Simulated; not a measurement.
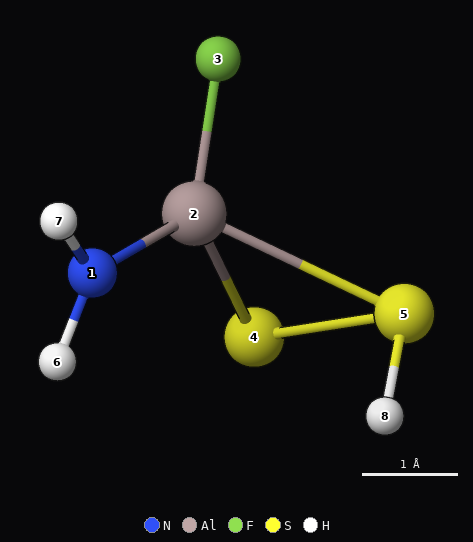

Fig. 1: The input geometry (ball-and-stick view, seen at a tilt; atoms are numbered from 1 in the order of the input). Sticks mark near contacts. Bond lengths as drawn: Al–F 1.65 Å, Al–N 1.76 Å, Al–S 2.21 to 2.47 Å, H–N 1.01 Å, H–S 1.35 Å and S–S 2.10 Å.

**Molecular dynamics of AlNH₃S₂F (part 1 of 2)**

AlNH₃S₂F, computed with RKS revPBE/6-31G*.

The geometry comes from this level: PBE0-D4/def2-TZVP. Figures and captions count atoms from 1; the log counts them from 0 in places.

Output:
```
Functional definition: revPBE
  name "revPBE"
  cite "Zhang & Yang, Phys. Rev. Lett. 80, 890 (1998) doi:10.1103/PhysRevLett.80.890"
  cite "Perdew, Burke & Ernzerhof, Phys. Rev. Lett. 77, 3865 (1996) doi:10.1103/PhysRevLett.77.3865"
  parameter kappa = 1.245
  parameter beta = 0.06672455060314922
  exchange = pbe_x(kappa = kappa, mu = beta*pi^2/3)
  correlation = pbe_c(beta = beta)
1068 factors; their error is unknown
mean field evaluation 1: about -32508.6385 eV, gradient 7.3e1 eV
mean field evaluation 2: about -32435.6107 eV, gradient 1.5e2 eV
mean field evaluation 4: about -32518.4373 eV, gradient 1.4e1 eV
mean field evaluation 8: about -32518.9738 eV, gradient 1.8e-1 eV
mean field evaluation 16: about -32518.9272 eV, gradient 9.2e-4 eV
mean field -32518.92720204 eV, -1195.0485325543 hartree, gradient 6.2e-5 eV, S^2 0.000000; 0 other end points of the search recorded, 0 dependent functions left out
the calculation of the forces begins
reference -32518.92725853 eV, -1195.0485346303 hartree; 32, 32 occupied and 61, 61 virtual orbitals, 1068 factors
md step     0: t =     0.00 fs  T =  1500.0 K  F+E_penalty+E_count = -32518.92720204 eV  E_kin = 1.163340 eV  conserved = -32517.76386205 eV  (28 SCF iters)
these checks for a lower state are left out or cut short: starts, cluster_reference, orbital_swaps, neighbouring_geometries, increment
1068 factors; their error is unknown
mean field -32518.92597166 eV, -1195.0484873388 hartree, gradient 1.8e-5 eV, S^2 0.000000; 0 other end points of the search recorded, 0 dependent functions left out
the calculation of the forces begins
reference -32518.92602814 eV, -1195.0484894144 hartree; 32, 32 occupied and 61, 61 virtual orbitals, 1068 factors
md step     1: t =     0.50 fs  T =  1499.0 K  F+E_penalty+E_count = -32518.92597166 eV  E_kin = 1.162554 eV  conserved = -32517.76341751 eV  (29 SCF iters)
[... from here on the SCF iterations and repeated set-up lines of each step are left out, up to the last step ...]
md step     2: t =     1.00 fs  T =  1470.8 K  F+E_penalty+E_count = -32518.90346749 eV  E_kin = 1.140697 eV  conserved = -32517.76277059 eV  (29 SCF iters)
md step     3: t =     1.50 fs  T =  1426.7 K  F+E_penalty+E_count = -32518.86872070 eV  E_kin = 1.106470 eV  conserved = -32517.76225054 eV  (29 SCF iters)
md step     4: t =     2.00 fs  T =  1376.2 K  F+E_penalty+E_count = -32518.82935862 eV  E_kin = 1.067337 eV  conserved = -32517.76202123 eV  (29 SCF iters)
md step     5: t =     2.50 fs  T =  1324.3 K  F+E_penalty+E_count = -32518.78909886 eV  E_kin = 1.027085 eV  conserved = -32517.76201427 eV  (29 SCF iters)
md step     6: t =     3.00 fs  T =  1272.0 K  F+E_penalty+E_count = -32518.74857208 eV  E_kin = 0.986531 eV  conserved = -32517.76204143 eV  (30 SCF iters)
md step     7: t =     3.50 fs  T =  1219.7 K  F+E_penalty+E_count = -32518.70791381 eV  E_kin = 0.945948 eV  conserved = -32517.76196631 eV  (30 SCF iters)
md step     8: t =     4.00 fs  T =  1169.4 K  F+E_penalty+E_count = -32518.66871596 eV  E_kin = 0.906938 eV  conserved = -32517.76177807 eV  (30 SCF iters)
md step     9: t =     4.50 fs  T =  1125.2 K  F+E_penalty+E_count = -32518.63420426 eV  E_kin = 0.872648 eV  conserved = -32517.76155590 eV  (30 SCF iters)
md step    10: t =     5.00 fs  T =  1091.7 K  F+E_penalty+E_count = -32518.60807231 eV  E_kin = 0.846676 eV  conserved = -32517.76139593 eV  (30 SCF iters)
md step    11: t =     5.50 fs  T =  1072.3 K  F+E_penalty+E_count = -32518.59298226 eV  E_kin = 0.831609 eV  conserved = -32517.76137303 eV  (30 SCF iters)
md step    12: t =     6.00 fs  T =  1067.5 K  F+E_penalty+E_count = -32518.58941314 eV  E_kin = 0.827890 eV  conserved = -32517.76152351 eV  (30 SCF iters)
md step    13: t =     6.50 fs  T =  1074.4 K  F+E_penalty+E_count = -32518.59509907 eV  E_kin = 0.833247 eV  conserved = -32517.76185212 eV  (30 SCF iters)
md step    14: t =     7.00 fs  T =  1086.5 K  F+E_penalty+E_count = -32518.60498858 eV  E_kin = 0.842651 eV  conserved = -32517.76233785 eV  (30 SCF iters)
md step    15: t =     7.50 fs  T =  1094.3 K  F+E_penalty+E_count = -32518.61165318 eV  E_kin = 0.848727 eV  conserved = -32517.76292599 eV  (30 SCF iters)
md step    16: t =     8.00 fs  T =  1086.6 K  F+E_penalty+E_count = -32518.60625950 eV  E_kin = 0.842755 eV  conserved = -32517.76350433 eV  (30 SCF iters)
md step    17: t =     8.50 fs  T =  1052.9 K  F+E_penalty+E_count = -32518.58043096 eV  E_kin = 0.816550 eV  conserved = -32517.76388060 eV  (30 SCF iters)
md step    18: t =     9.00 fs  T =   986.9 K  F+E_penalty+E_count = -32518.52924724 eV  E_kin = 0.765439 eV  conserved = -32517.76380856 eV  (30 SCF iters)
md step    19: t =     9.50 fs  T =   891.9 K  F+E_penalty+E_count = -32518.45486595 eV  E_kin = 0.691751 eV  conserved = -32517.76311495 eV  (30 SCF iters)
md step    20: t =    10.00 fs  T =   782.5 K  F+E_penalty+E_count = -32518.36880904 eV  E_kin = 0.606905 eV  conserved = -32517.76190383 eV  (30 SCF iters)
md step    21: t =    10.50 fs  T =   682.6 K  F+E_penalty+E_count = -32518.29002634 eV  E_kin = 0.529367 eV  conserved = -32517.76065895 eV  (30 SCF iters)
md step    22: t =    11.00 fs  T =   615.7 K  F+E_penalty+E_count = -32518.23750786 eV  E_kin = 0.477476 eV  conserved = -32517.76003150 eV  (31 SCF iters)
md step    23: t =    11.50 fs  T =   593.5 K  F+E_penalty+E_count = -32518.22069917 eV  E_kin = 0.460321 eV  conserved = -32517.76037815 eV  (31 SCF iters)
md step    24: t =    12.00 fs  T =   609.7 K  F+E_penalty+E_count = -32518.23431254 eV  E_kin = 0.472843 eV  conserved = -32517.76146911 eV  (31 SCF iters)
md step    25: t =    12.50 fs  T =   643.3 K  F+E_penalty+E_count = -32518.26160336 eV  E_kin = 0.498919 eV  conserved = -32517.76268398 eV  (31 SCF iters)
md step    26: t =    13.00 fs  T =   670.4 K  F+E_penalty+E_count = -32518.28343604 eV  E_kin = 0.519962 eV  conserved = -32517.76347404 eV  (31 SCF iters)
md step    27: t =    13.50 fs  T =   674.3 K  F+E_penalty+E_count = -32518.28662891 eV  E_kin = 0.522989 eV  conserved = -32517.76363967 eV  (31 SCF iters)
md step    28: t =    14.00 fs  T =   649.9 K  F+E_penalty+E_count = -32518.26733443 eV  E_kin = 0.504037 eV  conserved = -32517.76329741 eV  (31 SCF iters)
md step    29: t =    14.50 fs  T =   602.1 K  F+E_penalty+E_count = -32518.22967381 eV  E_kin = 0.466982 eV  conserved = -32517.76269170 eV  (31 SCF iters)
these checks for a lower state are left out or cut short: starts, cluster_reference, orbital_swaps, neighbouring_geometries, increment
1068 factors; their error is unknown
mean field -32518.18222939 eV, -1195.0211553145 hartree, gradient 8.1e-6 eV, S^2 0.000000; 0 other end points of the search recorded, 0 dependent functions left out
the calculation of the forces begins
reference -32518.18228591 eV, -1195.0211573914 hartree; 32, 32 occupied and 61, 61 virtual orbitals, 1068 factors
1068 factors; their error is unknown
mean field evaluation 256: about -32517.3115 eV, gradient 1.7e1 eV
mean field -32518.18222939 eV, -1195.0211553145 hartree, gradient 1.1e-5 eV, S^2 0.000000; 2 other end points of the search recorded, 0 dependent functions left out
the calculation of the forces begins
reference -32518.18228591 eV, -1195.0211573914 hartree; 32, 32 occupied and 61, 61 virtual orbitals, 1068 factors
md step    30: t =    15.00 fs  T =   541.8 K  F+E_penalty+E_count = -32518.18222939 eV  E_kin = 0.420188 eV  conserved = -32517.76204144 eV  (48 SCF iters)
```

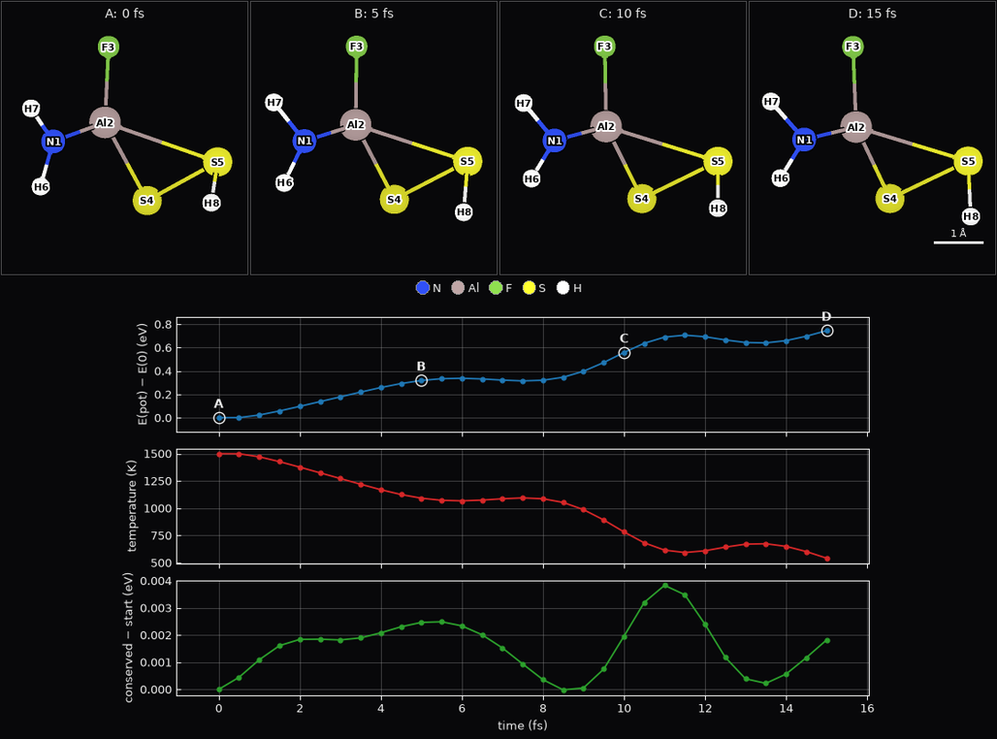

Fig. 2: Frames of the molecular dynamics (ball-and-stick, seen at a tilt) above the curves, on which the letters mark them. The trajectory kept here has 31 frames over 15 fs. The temperature starts at 1500 K, ranges from 542 to 1500 K and averages 761 K over the second half. The potential energy ends 0.745 eV above its first value. The conserved quantity stays within 0.0038 eV. After an unweighted best fit of the last frame on the first, the root-mean-square displacement is 0.31 Å, and H7 has moved furthest (0.61 Å).

```
Total energy: -32518.18228591 eV, -1195.0211573914 hartree
Atom 0 at     0.798042     1.202656     0.185051 Å, force     1.381575    -0.127311     1.166785 eV/Å
Atom 1 at     0.407027    -0.550169     0.258648 Å, force     1.046168     1.922393     3.079976 eV/Å
Atom 2 at     0.909076    -1.173585     1.783472 Å, force    -0.319517     0.161584    -0.836167 eV/Å
Atom 3 at     0.001611    -1.728473    -1.359318 Å, force    -1.844802    -1.906637    -1.995065 eV/Å
Atom 4 at    -1.902806    -1.175632    -0.172262 Å, force     0.034955     0.126353    -1.647587 eV/Å
Atom 5 at     0.958746     1.888640    -0.559174 Å, force     0.016176    -0.364637     0.110734 eV/Å
Atom 6 at     1.633849     1.175502     0.848236 Å, force    -0.978328     0.865035    -0.851587 eV/Å
Atom 7 at    -2.462995    -0.262419    -1.121121 Å, force     0.663772    -0.676779     0.972912 eV/Å
Dipole moment:    -0.257879     0.317232    -0.467007 e Å
```

Trajectory as extended XYZ (Å, eV, eV/Å), 25 of the 31 frames kept, from step=0 to step=30:
```
8
Properties=species:S:1:pos:R:3:forces:R:3 step=0 time_fs=0.0 energy=-32518.92720 temperature=1500.0
N     0.8803    1.2088    0.1315   -0.0046   0.1585  -0.0753
Al    0.4664   -0.4852    0.3549   -0.0593  -0.1720  -0.2372
F     0.8408   -1.2051    1.7912    0.2478  -0.4013   0.8018
S    -0.1255   -1.7196   -1.3780    0.6005  -0.4349  -0.7561
S    -1.8121   -1.2415   -0.2188   -0.7089  -0.1801   0.5310
H     0.8710    1.6886   -0.7522    0.0230   0.2982  -0.5191
H     1.1893    1.8191    0.8693    0.1664   0.3539   0.4376
H    -2.2180   -0.1220   -0.8538   -0.2649   0.3777  -0.1827
8
Properties=species:S:1:pos:R:3:forces:R:3 step=1 time_fs=0.5 energy=-32518.92597 temperature=1499.0
N     0.8761    1.2060    0.1331   -0.1455   0.0650  -0.5916
Al    0.4637   -0.4878    0.3497   -0.0011  -0.1722  -0.0619
F     0.8432   -1.2041    1.7912    0.2159  -0.3520   0.6959
S    -0.1207   -1.7187   -1.3759    0.4788  -0.5022  -0.7833
S    -1.8146   -1.2398   -0.2165   -0.8281   0.3428   0.1234
H     0.8780    1.7049   -0.7446    0.0050   0.1578  -0.3724
H     1.2097    1.7920    0.8664    0.3419   0.6300   0.8323
H    -2.2326   -0.1065   -0.8793   -0.0670  -0.1693   0.1574
8
Properties=species:S:1:pos:R:3:forces:R:3 step=2 time_fs=1.0 energy=-32518.90347 temperature=1470.8
N     0.8719    1.2032    0.1347   -0.2460   0.1111  -1.0260
Al    0.4610   -0.4904    0.3445    0.0579  -0.1684   0.1190
F     0.8456   -1.2030    1.7913    0.1835  -0.3028   0.5885
S    -0.1158   -1.7178   -1.3739    0.3549  -0.5712  -0.8146
S    -1.8172   -1.2381   -0.2143   -0.9189   0.7711  -0.2439
H     0.8850    1.7216   -0.7380   -0.0179  -0.0099  -0.1808
H     1.2308    1.7665    0.8654    0.4825   0.7929   1.1002
H    -2.2472   -0.0915   -0.9045    0.1041  -0.6227   0.4576
8
Properties=species:S:1:pos:R:3:forces:R:3 step=4 time_fs=2.0 energy=-32518.82936 temperature=1376.2
N     0.8634    1.1978    0.1373   -0.1797   0.6370  -1.3534
Al    0.4556   -0.4957    0.3341    0.1799  -0.1466   0.4952
F     0.8504   -1.2011    1.7917    0.1180  -0.2070   0.3727
S    -0.1061   -1.7161   -1.3701    0.1051  -0.7131  -0.8930
S    -1.8226   -1.2345   -0.2099   -1.0130   1.3396  -0.8281
H     0.8989    1.7545   -0.7255   -0.0758  -0.3591   0.2174
H     1.2768    1.7212    0.8715    0.5071   0.6948   1.0766
H    -2.2755   -0.0667   -0.9509    0.3585  -1.2456   0.9126
8
Properties=species:S:1:pos:R:3:forces:R:3 step=5 time_fs=2.5 energy=-32518.78910 temperature=1324.3
N     0.8591    1.1952    0.1382    0.0134   1.0436  -1.2109
Al    0.4529   -0.4984    0.3290    0.2439  -0.1262   0.6891
F     0.8529   -1.2002    1.7920    0.0853  -0.1612   0.2660
S    -0.1012   -1.7153   -1.3683   -0.0184  -0.7853  -0.9411
S    -1.8254   -1.2326   -0.2077   -1.0238   1.5009  -1.0463
H     0.9056    1.7699   -0.7187   -0.1070  -0.5089   0.3754
H     1.3016    1.7011    0.8786    0.3597   0.4729   0.7972
H    -2.2884   -0.0585   -0.9711    0.4470  -1.4358   1.0706
8
Properties=species:S:1:pos:R:3:forces:R:3 step=6 time_fs=3.0 energy=-32518.74857 temperature=1272.0
N     0.8548    1.1928    0.1389    0.2885   1.4623  -0.9136
Al    0.4503   -0.5010    0.3239    0.3104  -0.0973   0.8854
F     0.8553   -1.1992    1.7923    0.0527  -0.1173   0.1609
S    -0.0963   -1.7146   -1.3665   -0.1394  -0.8580  -0.9955
S    -1.8283   -1.2305   -0.2057   -1.0168   1.5977  -1.2206
H     0.9121    1.7840   -0.7110   -0.1365  -0.6259   0.4848
H     1.3274    1.6822    0.8876    0.1263   0.2009   0.4100
H    -2.3003   -0.0537   -0.9887    0.5148  -1.5623   1.1885
8
Properties=species:S:1:pos:R:3:forces:R:3 step=8 time_fs=4.0 energy=-32518.66872 temperature=1169.4
N     0.8464    1.1888    0.1400    0.9254   2.1057  -0.0951
Al    0.4451   -0.5064    0.3140    0.4510  -0.0075   1.2789
F     0.8603   -1.1975    1.7930   -0.0113  -0.0363  -0.0414
S    -0.0865   -1.7134   -1.3633   -0.3708  -1.0037  -1.1228
S    -1.8343   -1.2261   -0.2019   -0.9636   1.6378  -1.4520
H     0.9239    1.8077   -0.6921   -0.1819  -0.7322   0.5304
H     1.3790    1.6453    0.9075   -0.4487  -0.2998  -0.4191
H    -2.3203   -0.0555   -1.0152    0.6000  -1.6640   1.3210
```

The run behind this (8 atoms in its input) took 23 s (wall time) on 4 threads of Intel Xeon at 2.8 GHz. The command was `dft run in.yaml --threads 4 --pin off --events-out ev --progress --plain --max-ram 10444MiB`. The host was shared with other jobs. The program was a development build.
